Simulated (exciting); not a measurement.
# Core excitons at the Ti K edge of BaTiO3, part 3 of 3

Wanted: the near-edge spectrum and the bound core excitons at the Ti K edge of BaTiO3.

exciting sodium; X-ray absorption, core-level Bethe-Salpeter equation, exchange and statically screened direct term, Tamm-Dancoff, all-electron LAPW+lo PBEsol.

So far. Step 6 (Exchange alone): Maxima (height): 3.7 eV (0.11), 15.7 eV (0.92), 19.0 eV (0.58), 22.5 eV (0.49) and 25.7 eV (0.54). The spectrum is that of the independent-particle run within 1 %. Step 7 (Direct term alone): Maxima (height): 14.2 eV (1.00), 18.4 eV (0.53), 19.9 eV (0.32), 22.0 eV (0.50) and 25.2 eV (0.50). The spectrum is that of the singlet run within 1 %.

The database entry behind the starting cell differs from later determinations by our own check (c/a about 0.6 % short), so it need not match the best structure at ambient conditions.

## 9. Another input

In this try the input is made faulty on purpose, to show what that does.

File input.xml:

```
<input>
  <title>BaTiO3</title>
  <structure speciespath="." autormt="false" epslat="1.0e-5">
    <crystal>
      <basevect>7.5585265519 0.0000000000 0.0000000000</basevect>
      <basevect>0.0000000000 7.5585265519 0.0000000000</basevect>
      <basevect>0.0000000000 0.0000000000 7.5929195674</basevect>
    </crystal>
    <species speciesfile="Ba.xml" rmt="2.212">
      <atom coord="0.0000000000 0.0000000000 0.0000000000"/>
    </species>
    <species speciesfile="Ti.xml" rmt="2.011">
      <atom coord="0.5000000000 0.5000000000 0.4900000000"/>
    </species>
    <species speciesfile="O.xml" rmt="1.458">
      <atom coord="0.0000000000 0.5000000000 0.5170000000"/>
      <atom coord="0.5000000000 0.0000000000 0.5170000000"/>
      <atom coord="0.5000000000 0.5000000000 0.0190000000"/>
    </species>
  </structure>
  <groundstate do="skip" xctype="GGA_PBE_SOL" ngridk="4 4 4" rgkmax="7" gmaxvr="14" nempty="8" swidth="0.001" maxscl="100" epsengy="1e-5"/>
  <xs xstype="BSE" ngridk="4 4 3" ngridq="4 4 3" vkloff="0.097 0.273 0.493" rgkmax="7" nempty="5" gqmax="3" lmaxapwwf="5" lmaxemat="2" broad="0.01727" tevout="true">
    <energywindow intv="178.078 179.695" points="439"/>
    <screening screentype="full" nempty="65"/>
    <BSE xas="true" xasspecies="2" xasatom="1" xasedge="K" bsetype="singlet" nstlxas="1 1"/>
    <qpointset>
      <qpoint>0 0 0</qpoint>
    </qpointset>
    <plan>
      <doonly task="writepmatxs"/>
      <doonly task="scrcoulint"/>
      <doonly task="exccoulint"/>
    </plan>
  </xs>
</input>
```

File input.xml for the last start (plan only):

```
  <plan>
    <doonly task="bse"/>
  </plan>
```

Launch:

```
OMP_NUM_THREADS=1 mpirun -n 4 exciting
OMP_NUM_THREADS=4 exciting
```

Numbers of over 12 decimals in the logs are rounded to 6 here.

What it wrote:

```text
| EXCITING SODIUM started for task writepmatxs ( 320)                          =
Info(writepmatxs): Momentum matrix elements finished
| EXCITING SODIUM started for task scrcoulint ( 440)                           =
Info(scrcoulintlauncher): Setting up screened Coulomb interaction matrix W.
Info(scrcoulintlauncher): Using momentum transfer vectors from list :   1 to  1
Info(scrcoulintlauncher): Calculating screened Coulomb interaction matrix W
Info(scrcoulintlauncher): Momentum transfer list index: iqmt=  1
[...]
Info(setup_bse_block): Setting up RR part of hamiltonian
Info(setup_bse_block): Singlet spin state
Info(bse): Diagonalizing RR Hamiltonian (TDA)
Info(bse): Invoking Lapack routine ZHEEVR
        96 eigen solutions found in the interval:
         i1=       1 i2=      96
Info(bse): Writing excition energies and oscillator strengths to text file.
Info(makespectrum_dist): Making spectrum using formula for coupling with time reversed AR basis.
Info(makespectrum_dist): Using formalism for vanishing momentum transfer.
Info(writederived): Writing quantities derived from the macroscopic dielectric function.
Info(bselauncher): Spectrum finished for iqmt=  1
Info(bselauncher): All done for BSE type singlet
```

Wall time 94 s (4 MPI ranks of Arm Neoverse V1, shared host).

The input has a fault: far too few conduction bands in the BSE. Against the singlet run the r.m.s. difference is 100 %. The highest maximum lies at 0.7 eV (0.00), against 14.2 eV (1.00). The first bright state moves from -1.05 to -0.66 eV. Transitions to the missing bands are absent and can't mix into the lines that are left.

```
E (eV)  first run  this run
  -3.0       0.01      0.00
  -2.0       0.01      0.00
  -1.0       0.03      0.00
   0.0       0.02      0.00
   1.0       0.03      0.00
   2.0       0.05      0.00
   3.0       0.10      0.00
   4.0       0.08      0.00
   5.0       0.07      0.00
   6.0       0.07      0.00
   7.0       0.07      0.00
   8.0       0.09      0.00
   9.0       0.10      0.00
  10.0       0.12      0.00
  11.0       0.21      0.00
  12.0       0.26      0.00
  13.0       0.42      0.00
  14.0       0.98      0.00
  15.0       0.88      0.00
  16.0       0.55      0.00
  17.0       0.35      0.00
  18.0       0.49      0.00
  19.0       0.39      0.00
  20.0       0.32      0.00
  21.0       0.38      0.00
  22.0       0.50      0.00
  23.0       0.44      0.00
  24.0       0.42      0.00
  25.0       0.48      0.00
  26.0       0.36      0.00
```

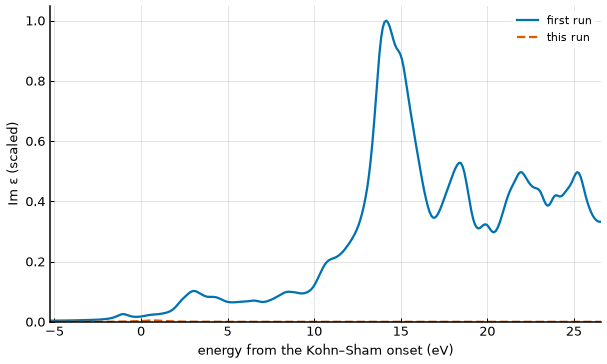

This run beside the first singlet run.

## 10. From independent particles to the full kernel

```
      level  curve passes 0.15 (eV)  highest maximum (eV)  its height
         IP                    11.4                  15.7        0.92
        RPA                    11.4                  15.7        0.92
direct only                    10.4                  14.2        1.00
    singlet                    10.4                  14.2        1.00
```

```
E (eV)    IP   RPA  direct only  singlet
   1.0  0.02  0.02         0.03     0.03
   2.0  0.03  0.03         0.05     0.05
   3.0  0.07  0.07         0.10     0.10
   4.0  0.10  0.10         0.08     0.08
   5.0  0.08  0.08         0.07     0.07
   6.0  0.06  0.06         0.07     0.07
   7.0  0.06  0.06         0.07     0.07
   8.0  0.06  0.06         0.09     0.09
   9.0  0.08  0.08         0.10     0.10
  10.0  0.07  0.07         0.12     0.12
  11.0  0.12  0.12         0.21     0.21
  12.0  0.17  0.17         0.26     0.26
  13.0  0.22  0.22         0.42     0.42
  14.0  0.42  0.42         0.98     0.98
  15.0  0.79  0.79         0.88     0.88
  16.0  0.88  0.88         0.55     0.55
  17.0  0.49  0.49         0.35     0.35
  18.0  0.43  0.43         0.49     0.49
  19.0  0.58  0.58         0.39     0.39
  20.0  0.32  0.32         0.32     0.32
  21.0  0.30  0.30         0.38     0.38
  22.0  0.44  0.44         0.50     0.50
  23.0  0.48  0.48         0.44     0.44
  24.0  0.42  0.42         0.42     0.42
  25.0  0.46  0.46         0.48     0.48
  26.0  0.51  0.51         0.36     0.36
```

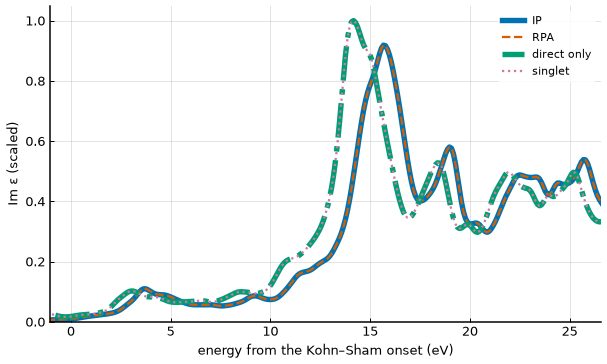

The spectrum at each level.

## 11. Outcome

```
absorber and edge   : Ti K, atom 2
surroundings        : 1 O at 1.89 Å, 4 O at 2.00 Å and 1 O at 2.13 Å (distorted octahedral, site symmetry 4mm)
first bright state  : -1.05 eV from the Kohn–Sham onset, on this mesh
highest maximum     : 14.2 eV
cost of the BSE run : 26 min on 4 MPI ranks of Arm Neoverse V1, shared host; the last task ran on as many threads
```

**Reading.** Is a core exciton bound? Yes on this mesh: the first bright state (over 5 % of the brightest) lies at -1.05 eV from the Kohn–Sham onset and at -1.19 eV from the lowest bare transition of its own mesh; weaker or dark states reach down to -3.11 eV. Changing the half width (eV) from 0.47 to 0.12 alters the spectrum by 26 % r.m.s. Exchange alone changes the independent-particle spectrum by 0.0 % r.m.s. Leaving exchange out of the full kernel changes the spectrum by 0.0 % r.m.s. Binding energies aren't converged on 48 k points, and fine structure above the first lines is partly noise of the mesh. Exchange and the short-range direct term aren't converged in the kernel cutoff. The zero comes from the unshifted 4×4×4 ground-state mesh; it is exact only where the band minimum lies on that mesh. The Kohn–Sham onset, 4858 eV, is no photon energy (tabulated edge of the element: 4966 eV): the scale needs a rigid shift. Bands and screening come from semilocal DFT, whose small gap overscreens. Quadrupole transitions, which feed the pre-edge, are left out. Vibrations and energy-dependent lifetimes are left out. The structure is a published determination, not relaxed.

[Banner, clock and machine lines of the logs are left out without a mark of their own.]

[Logs are printed without paths, hosts, clocks, repeated set-up lines and the standing remarks that a program may print on its own settings, such as how far it seeks lower states.]

[Hosts, paths, dates, database ids (printed as entryN), source tags and the programs' standing remarks are cut or masked in the printed files.]
